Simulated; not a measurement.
# 1T-SnSe₂ monolayer stretched by 5 %: X-ray emission and the states behind it

1T-SnSe₂ monolayer stretched by 5 %, with a = 4.002 Å in the plane. A PBEsol calculation by the program (a plane-wave cutoff of 420 eV and 6 × 6 × 1 k-points). Each emission line was made from the density of states around the emitting atom, broadened by 0.8 eV (Gaussian, full width) and by the core hole's lifetime, without transition matrix elements; energies count from the valence-band top, not from the core level.

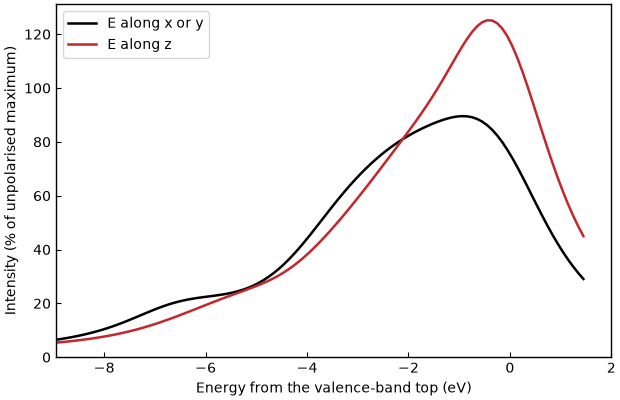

Peaks of over 60 % of a curve's maximum lie at −1.0 eV with E along x or y; −0.5 eV with E along z. The Se K-beta valence line shows p states of Se, and light polarised along an axis picks the p orbitals that point along it. The difference between the curves is the anisotropy of these orbitals in the crystal.

The run has no spin–orbit coupling, which matters for Se and Sn.

Run time: 4.9 s on 4 threads of Arm Neoverse V2, shared host (SCF, states at listed k-points and DOS, PBEsol, SnSe2, 3 atoms, k-mesh 6×6×1, cutoff 420 eV).
